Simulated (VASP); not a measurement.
**Geometry relaxation, with input and output: MnS (part 1 of 3)**

- system: MnS (Fm-3m, 4 atoms in the cell)
- method: Kohn-Sham DFT of a periodic cell, PBE, VASP PAW PBE potentials, recommended, spin-polarised (VASP 6.6.1)

The structure derives from an entry of the Crystallography Open Database.

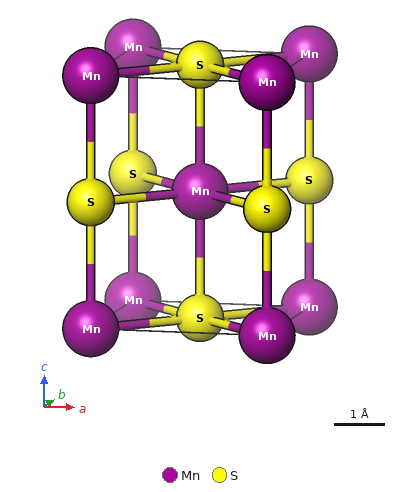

**Figure 1.** The structure as given in the input (ball-and-stick view of the cell of the calculation, seen slightly off an axis). Near neighbours in the crystal (not all of them lie inside the picture): Mn has 6 S at 2.60 Å; S has 6 Mn at 2.60 Å.

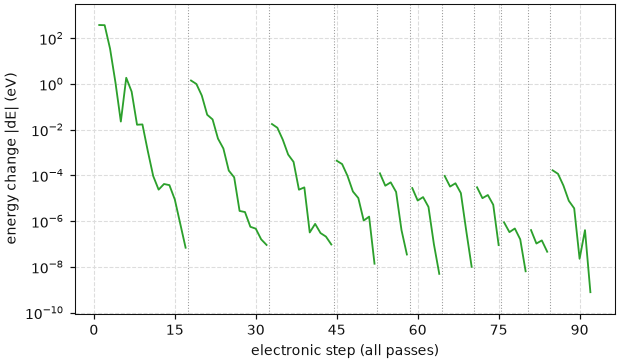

**Figure 2.** Convergence of the self-consistent field: energy change |dE| against the electronic step. Each stretch between dotted lines is the SCF of one geometry step of a relaxation. The 11 ionic steps take 4 to 17 electronic steps each. The density is held fixed in the first few steps, and dE rises again when its update begins.

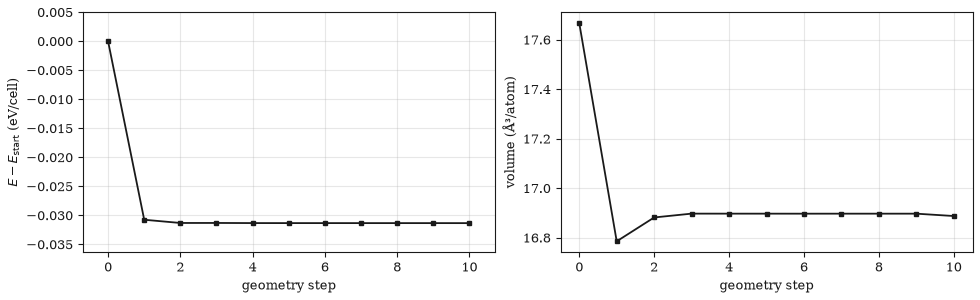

**Figure 3.** Progress of the relaxation, step by step (steps are counted from 0).

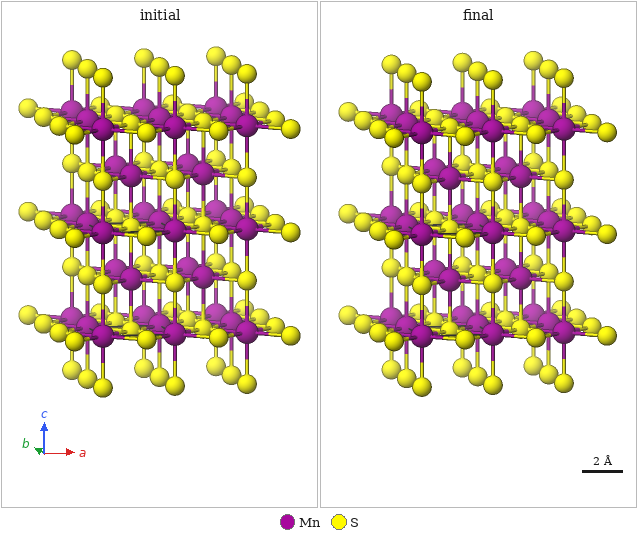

**Figure 4.** Before (left) and after (right) the relaxation, at one scale (ball-and-stick view of the cell of the calculation, repeated 2 × 2 × 2, with bonded neighbours outside it, seen slightly off an axis). After 10 geometry steps the energy has fallen by 31.3 meV per cell of the calculation. All forces vanish by symmetry, so only the cell relaxes. The atoms keep their places relative to the cell (all moves are under 0.005 Å). The volume changes by −4.4 %, with a = b 3.683 → 3.631 Å (−1.4 %), c 5.209 → 5.124 Å (−1.6 %). Distances before and after: Mn1–S3 2.604 → 2.562 Å, Mn1–S4 2.604 → 2.567 Å. The space group (tolerance 0.01 Å) goes from Fm-3m (No. 225) to I4/mmm (No. 139). (Atoms are counted from 1 in the order of the input.)

The input and output of the run follow.

## INCAR
```
SYSTEM = MnS
  PREC = Accurate
  ENCUT = 520
  EDIFF = 1E-7
  ISMEAR = 0
  SIGMA = 0.02
  LREAL = .FALSE.
  LASPH = .TRUE.
  NELM = 100
  ALGO = Normal
  ISIF = 3
  LWAVE = .FALSE.
  LCHARG = .FALSE.
  ISPIN = 2
  MAGMOM = 5 -5 0 0
  LORBIT = 11
  LMAXMIX = 4
  GGA = PE
  IBRION = 2
  NSW = 80
  EDIFFG = -0.002
  AMIX = 0.2
```

## KPOINTS
```
regular mesh
0
G
  8 8 6
  0 0 0
```

## POSCAR
```
MnS
1.0
    0.0000000000      2.6045000000     -2.6045000000
    0.0000000000      2.6045000000      2.6045000000
    5.2090000000      0.0000000000      0.0000000000
Mn S
2 2
Direct
    0.0000000000      0.0000000000      0.0000000000
    0.5000000000      0.5000000000      0.5000000000
    0.0000000000      1.0000000000      0.5000000000
    0.5000000000      1.5000000000      1.0000000000
```

Launched with:
```bash
cat potpaw_PBE.64/Mn_pv/POTCAR potpaw_PBE.64/S/POTCAR > POTCAR
mpirun -np 1 vasp_std > vasp.out
```

## OSZICAR
```
N       E                     dE             d eps       ncg     rms          rms(c)
DAV:   1     0.380881335923E+03    0.38088E+03   -0.21544E+04  5872   0.178E+03
DAV:   2     0.597466752407E+01   -0.37491E+03   -0.37041E+03  5555   0.482E+02
DAV:   3    -0.293805697628E+02   -0.35355E+02   -0.34503E+02  8091   0.133E+02
DAV:   4    -0.305566522842E+02   -0.11761E+01   -0.11496E+01  6523   0.229E+01
DAV:   5    -0.305794494235E+02   -0.22797E-01   -0.22791E-01  7006   0.386E+00    0.163E+01
DAV:   6    -0.287043290827E+02    0.18751E+01   -0.56001E+00  7347   0.222E+01    0.131E+01
DAV:   7    -0.282395463124E+02    0.46478E+00   -0.33153E+00  7741   0.160E+01    0.992E+00
DAV:   8    -0.282229417432E+02    0.16605E-01   -0.26790E-01  6389   0.507E+00    0.648E+00
DAV:   9    -0.282058523976E+02    0.17089E-01   -0.46104E-02  7083   0.183E+00    0.237E+00
DAV:  10    -0.282046928059E+02    0.11596E-02   -0.15718E-02  5961   0.163E+00    0.295E-01
DAV:  11    -0.282045986630E+02    0.94143E-04   -0.27170E-03  6451   0.375E-01    0.203E-01
DAV:  12    -0.282046227431E+02   -0.24080E-04   -0.13705E-03  6394   0.317E-01    0.156E-01
DAV:  13    -0.282046651713E+02   -0.42428E-04   -0.13133E-04  7224   0.876E-02    0.105E-01
DAV:  14    -0.282047029891E+02   -0.37818E-04   -0.91121E-05  6573   0.102E-01    0.188E-02
DAV:  15    -0.282047118991E+02   -0.89100E-05   -0.23544E-05  6656   0.338E-02    0.816E-03
DAV:  16    -0.282047126879E+02   -0.78882E-06   -0.27293E-06  6563   0.953E-03    0.327E-03
DAV:  17    -0.282047127573E+02   -0.69312E-07   -0.22634E-07  5826   0.318E-03
   1 F= -.28204713E+02 E0= -.28204607E+02  d E =-.282047E+02  mag=    -0.0000
       N       E                     dE             d eps       ncg     rms          rms(c)
DAV:   1    -0.296318464167E+02   -0.14271E+01   -0.26423E+01  6185   0.663E+01    0.117E+01
DAV:   2    -0.286277881151E+02    0.10041E+01   -0.21714E+00  6185   0.179E+01    0.567E+00
DAV:   3    -0.283147722745E+02    0.31302E+00   -0.13022E+00  6942   0.121E+01    0.328E+00
DAV:   4    -0.282694359550E+02    0.45336E-01   -0.11487E-01  6356   0.234E+00    0.165E+00
DAV:   5    -0.282411461147E+02    0.28290E-01   -0.12419E-01  6542   0.334E+00    0.138E+00
DAV:   6    -0.282370489791E+02    0.40971E-02   -0.13485E-02  7273   0.116E+00    0.102E+00
DAV:   7    -0.282355386253E+02    0.15104E-02   -0.60560E-03  6192   0.744E-01    0.190E-01
DAV:   8    -0.282353749102E+02    0.16372E-03   -0.14015E-03  6753   0.459E-01    0.782E-02
DAV:   9    -0.282354580063E+02   -0.83096E-04   -0.20117E-04  7474   0.102E-01    0.366E-02
DAV:  10    -0.282354551888E+02    0.28175E-05   -0.54503E-05  7258   0.905E-02    0.216E-02
DAV:  11    -0.282354577026E+02   -0.25138E-05   -0.20590E-05  7110   0.417E-02    0.108E-02
DAV:  12    -0.282354571328E+02    0.56982E-06   -0.47560E-06  7214   0.240E-02    0.465E-03
DAV:  13    -0.282354566608E+02    0.47196E-06   -0.10884E-06  7242   0.111E-02    0.237E-03
DAV:  14    -0.282354564995E+02    0.16131E-06   -0.22287E-07  4503   0.264E-03    0.125E-03
DAV:  15    -0.282354564077E+02    0.91794E-07   -0.43793E-08  3208   0.162E-03
   2 F= -.28235456E+02 E0= -.28235209E+02  d E =-.307437E-01  mag=     0.0000
       N       E                     dE             d eps       ncg     rms          rms(c)
DAV:   1    -0.282532270835E+02   -0.17771E-01   -0.33656E-01  5996   0.760E+00    0.133E+00
DAV:   2    -0.282409897094E+02    0.12237E-01   -0.26788E-02  6010   0.222E+00    0.634E-01
DAV:   3    -0.282372825042E+02    0.37072E-02   -0.13448E-02  7080   0.126E+00    0.367E-01
DAV:   4    -0.282364586440E+02    0.82386E-03   -0.15210E-03  6374   0.235E-01    0.178E-01
DAV:   5    -0.282360651518E+02    0.39349E-03   -0.17168E-03  6556   0.324E-01    0.143E-01
DAV:   6    -0.282360412736E+02    0.23878E-04   -0.24993E-04  7108   0.184E-01    0.911E-02
DAV:   7    -0.282360110970E+02    0.30177E-04   -0.81746E-05  6853   0.116E-01    0.179E-02
DAV:   8    -0.282360114195E+02   -0.32246E-06   -0.10777E-05  6262   0.402E-02    0.632E-03
DAV:   9    -0.282360121830E+02   -0.76349E-06   -0.14081E-06  6757   0.128E-02    0.313E-03
DAV:  10    -0.282360124858E+02   -0.30282E-06   -0.24545E-07  4889   0.349E-03    0.175E-03
DAV:  11    -0.282360126984E+02   -0.21256E-06   -0.40138E-08  3222   0.185E-03    0.475E-04
DAV:  12    -0.282360127942E+02   -0.95850E-07   -0.12374E-08  2935   0.839E-04
   3 F= -.28236013E+02 E0= -.28235870E+02  d E =-.313000E-01  mag=    -0.0000
       N       E                     dE             d eps       ncg     rms          rms(c)
DAV:   1    -0.282364539821E+02   -0.44128E-03   -0.86000E-03  6010   0.121E+00    0.210E-01
DAV:   2    -0.282361391634E+02    0.31482E-03   -0.68011E-04  5996   0.352E-01    0.101E-01
DAV:   3    -0.282360433868E+02    0.95777E-04   -0.35175E-04  7064   0.205E-01    0.596E-02
DAV:   4    -0.282360234967E+02    0.19890E-04   -0.37509E-05  6381   0.372E-02    0.293E-02
DAV:   5    -0.282360132015E+02    0.10295E-04   -0.45057E-05  6542   0.542E-02    0.235E-02
DAV:   6    -0.282360121359E+02    0.10656E-05   -0.67910E-06  7048   0.309E-02    0.149E-02
DAV:   7    -0.282360105480E+02    0.15879E-05   -0.19365E-06  6889   0.178E-02    0.289E-03
DAV:   8    -0.282360105618E+02   -0.13842E-07   -0.23602E-07  4523   0.609E-03
   4 F= -.28236011E+02 E0= -.28235870E+02  d E =-.312978E-01  mag=    -0.0000
       N       E                     dE             d eps       ncg     rms          rms(c)
DAV:   1    -0.282361346895E+02   -0.12414E-03   -0.39684E-03  5716   0.507E-01    0.700E-02
DAV:   2    -0.282360989980E+02    0.35691E-04   -0.10784E-04  6540   0.107E-01    0.515E-02
DAV:   3    -0.282360488929E+02    0.50105E-04   -0.24119E-05  6939   0.360E-02    0.283E-02
DAV:   4    -0.282360298331E+02    0.19060E-04   -0.32382E-05  6941   0.405E-02    0.117E-02
DAV:   5    -0.282360302433E+02   -0.41021E-06   -0.37065E-06  6304   0.143E-02    0.629E-03
DAV:   6    -0.282360302784E+02   -0.35036E-07   -0.36404E-07  5689   0.405E-03
   5 F= -.28236030E+02 E0= -.28235887E+02  d E =-.197165E-04  mag=    -0.0000
       N       E                     dE             d eps       ncg     rms          rms(c)
DAV:   1    -0.282360583406E+02   -0.28097E-04   -0.90257E-04  5716   0.242E-01    0.331E-02
DAV:   2    -0.282360503201E+02    0.80205E-05   -0.24525E-05  6505   0.510E-02    0.242E-02
DAV:   3    -0.282360389872E+02    0.11333E-04   -0.55248E-06  6932   0.173E-02    0.133E-02
DAV:   4    -0.282360347715E+02    0.42158E-05   -0.72200E-06  6934   0.191E-02    0.556E-03
DAV:   5    -0.282360348717E+02   -0.10022E-06   -0.83035E-07  6197   0.681E-03    0.305E-03
DAV:   6    -0.282360348767E+02   -0.49758E-08   -0.75677E-08  3300   0.198E-03
   6 F= -.28236035E+02 E0= -.28235889E+02  d E =-.243148E-04  mag=    -0.0000
       N       E                     dE             d eps       ncg     rms          rms(c)
DAV:   1    -0.282361303258E+02   -0.95454E-04   -0.35981E-03  5744   0.483E-01    0.665E-02
DAV:   2    -0.282360976243E+02    0.32701E-04   -0.97873E-05  6512   0.102E-01    0.489E-02
DAV:   3    -0.282360520331E+02    0.45591E-04   -0.22275E-05  6939   0.346E-02    0.267E-02
DAV:   4    -0.282360350276E+02    0.17006E-04   -0.29193E-05  6934   0.384E-02    0.111E-02
DAV:   5    -0.282360354046E+02   -0.37700E-06   -0.32565E-06  6195   0.136E-02    0.597E-03
DAV:   6    -0.282360354147E+02   -0.10101E-07   -0.34184E-07  5603   0.389E-03
   7 F= -.28236035E+02 E0= -.28235885E+02  d E =-.248528E-04  mag=     0.0000
       N       E                     dE             d eps       ncg     rms          rms(c)
DAV:   1    -0.282360657907E+02   -0.30386E-04   -0.10814E-03  5730   0.265E-01    0.372E-02
DAV:   2    -0.282360556072E+02    0.10183E-04   -0.29432E-05  6582   0.559E-02    0.274E-02
DAV:   3    -0.282360416492E+02    0.13958E-04   -0.67788E-06  6934   0.190E-02    0.148E-02
DAV:   4    -0.282360364196E+02    0.52296E-05   -0.88097E-06  6932   0.211E-02    0.603E-03
DAV:   5    -0.282360365101E+02   -0.90490E-07   -0.99068E-07  6150   0.742E-03
   8 F= -.28236037E+02 E0= -.28235889E+02  d E =-.259483E-04  mag=     0.0000
       N       E                     dE             d eps       ncg     rms          rms(c)
DAV:   1    -0.282360373142E+02   -0.89461E-06   -0.36876E-05  5611   0.489E-02    0.661E-03
DAV:   2    -0.282360369811E+02    0.33311E-06   -0.98613E-07  6449   0.101E-02    0.481E-03
DAV:   3    -0.282360365013E+02    0.47983E-06   -0.23523E-07  4972   0.364E-03    0.269E-03
DAV:   4    -0.282360363400E+02    0.16128E-06   -0.33692E-07  6446   0.408E-03    0.129E-03
DAV:   5    -0.282360363465E+02   -0.64665E-08   -0.30310E-08  2858   0.149E-03
   9 F= -.28236036E+02 E0= -.28235889E+02  d E =-.257846E-04  mag=     0.0000
       N       E                     dE             d eps       ncg     rms          rms(c)
DAV:   1    -0.282360367492E+02   -0.40922E-06   -0.10644E-05  5758   0.263E-02    0.383E-03
DAV:   2    -0.282360366435E+02    0.10576E-06   -0.28204E-07  4613   0.562E-03    0.282E-03
DAV:   3    -0.282360364991E+02    0.14442E-06   -0.80270E-08  3369   0.217E-03    0.148E-03
DAV:   4    -0.282360364528E+02    0.46296E-07   -0.10587E-07  3863   0.226E-03
  10 F= -.28236036E+02 E0= -.28235889E+02  d E =-.258909E-04  mag=     0.0000
       N       E                     dE             d eps       ncg     rms          rms(c)
DAV:   1    -0.282362048500E+02   -0.16835E-03   -0.32376E-03  5968   0.744E-01    0.129E-01
DAV:   2    -0.282360869215E+02    0.11793E-03   -0.25446E-04  5968   0.215E-01    0.623E-02
DAV:   3    -0.282360504962E+02    0.36425E-04   -0.13323E-04  7034   0.126E-01    0.362E-02
DAV:   4    -0.282360426684E+02    0.78277E-05   -0.14266E-05  6388   0.230E-02    0.177E-02
DAV:   5    -0.282360390147E+02    0.36538E-05   -0.16743E-05  6528   0.330E-02    0.145E-02
DAV:   6    -0.282360390374E+02   -0.22685E-07   -0.24460E-06  7080   0.184E-02    0.926E-03
DAV:   7    -0.282360394449E+02   -0.40756E-06   -0.75529E-07  6020   0.114E-02    0.188E-03
DAV:   8    -0.282360394457E+02   -0.78671E-09   -0.99029E-08  3184   0.444E-03
  11 F= -.28236039E+02 E0= -.28235889E+02  d E =-.299295E-05  mag=     0.0000
```

## Parts of OUTCAR
```
SYSTEM = MnS
   PREC = Accurate
   ENCUT = 520
   EDIFF = 1E-7
   ISMEAR = 0
   LREAL = .FALSE.
   LASPH = .TRUE.
   NELM = 100
   ISIF = 3
   ISPIN = 2
   LORBIT = 11
   GGA = PE
   IBRION = 2
   NSW = 80
   EDIFFG = -0.002
   AMIX = 0.2

 ion  position               nearest neighbor table
   1  0.000  0.000  0.000-   3 2.60   4 2.60   3 2.60   4 2.60   4 2.60   4 2.60
   2  0.500  0.500  0.500-   3 2.60   4 2.60   4 2.60   3 2.60   3 2.60   3 2.60
   3  0.000  0.000  0.500-   1 2.60   2 2.60   1 2.60   2 2.60   2 2.60   2 2.60
   4  0.500  0.500  0.000-   1 2.60   2 2.60   2 2.60   1 2.60   1 2.60   1 2.60

  LATTYP: Found a simple tetragonal cell.
 ALAT       =     3.6833192232
 C/A-ratio  =     1.4142135624

  Lattice vectors:

 A1 = (   0.0000000000,   2.6045000000,  -2.6045000000)
 A2 = (   0.0000000000,   2.6045000000,   2.6045000000)
 A3 = (   5.2090000000,   0.0000000000,   0.0000000000)

Analysis of symmetry for initial positions (statically):
=====================================================================
 Subroutine PRICEL returns following result:

  LATTYP: Found a face centered cubic cell.
 ALAT       =     5.2090000000

  Lattice vectors:

 A1 = (  -2.6045000000,  -2.6045000000,   0.0000000000)
 A2 = (  -2.6045000000,   0.0000000000,  -2.6045000000)
 A3 = (  -0.0000000000,  -2.6045000000,  -2.6045000000)

   2 primitive cells build up your supercell.

 Routine SETGRP: Setting up the symmetry group for a
 simple tetragonal supercell.

 Subroutine GETGRP returns: Found 16 space group operations
 (whereof 16 operations were pure point group operations)
 out of a pool of 16 trial point group operations.

The static configuration has the point symmetry D_4h.

Analysis of symmetry for dynamics (positions and initial velocities):
=====================================================================
 Subroutine PRICEL returns following result:

  LATTYP: Found a face centered cubic cell.
 ALAT       =     5.2090000000

  Lattice vectors:

 A1 = (  -2.6045000000,  -2.6045000000,   0.0000000000)
 A2 = (  -2.6045000000,   0.0000000000,  -2.6045000000)
 A3 = (  -0.0000000000,  -2.6045000000,  -2.6045000000)

   2 primitive cells build up your supercell.

 Routine SETGRP: Setting up the symmetry group for a
 simple tetragonal supercell.

 Subroutine GETGRP returns: Found 16 space group operations
 (whereof 16 operations were pure point group operations)
 out of a pool of 16 trial point group operations.

The dynamic configuration has the point symmetry D_4h.

Analysis of structural, dynamic, and magnetic symmetry:
=====================================================================
 Subroutine PRICEL returns following result:

  LATTYP: Found a face centered cubic cell.
 ALAT       =     5.2090000000

  Lattice vectors:

 A1 = (  -2.6045000000,  -2.6045000000,   0.0000000000)
 A2 = (  -2.6045000000,   0.0000000000,  -2.6045000000)
 A3 = (  -0.0000000000,  -2.6045000000,  -2.6045000000)

   2 primitive cells build up your supercell.

 Routine SETGRP: Setting up the symmetry group for a
 simple tetragonal supercell.

 Subroutine GETGRP returns: Found 16 space group operations
 (whereof 16 operations were pure point group operations)
 out of a pool of 16 trial point group operations.

The overall configuration has the point symmetry D_4h.

 Subroutine INISYM returns: Found 16 space group operations
 (whereof 16 operations are pure point group operations),
 and found     2 'primitive' translations

----------------------------------------------------------------------------------------

                                     Primitive cell

  volume of cell :      35.3348

  direct lattice vectors                    reciprocal lattice vectors
    -2.604500000 -2.604500000  0.000000000    -0.191975427 -0.191975427  0.191975427
    -2.604500000  0.000000000 -2.604500000    -0.191975427  0.191975427 -0.191975427
    -0.000000000 -2.604500000 -2.604500000     0.191975427 -0.191975427 -0.191975427

  length of vectors
     3.683319223  3.683319223  3.683319223     0.332511194  0.332511194  0.332511194

  position of ions in fractional coordinates (direct lattice)
     0.000000000  0.000000000  0.000000000
     0.500000000  0.500000000  0.500000000

  ion indices of the primitive-cell ions
   primitive index   ion index
                 1           1
                 2           3

----------------------------------------------------------------------------------------

 KPOINTS: regular mesh

Automatic generation of k-mesh.
 Grid dimensions read from file:
 generate k-points for:    8    8    6

 Generating k-lattice:
```

The PBE cell relaxation behind this (4 atoms in its input) took 7 min (wall time) on one MPI rank of Intel Xeon 6975P-C (Granite Rapids). The host was shared, so the time is rough.
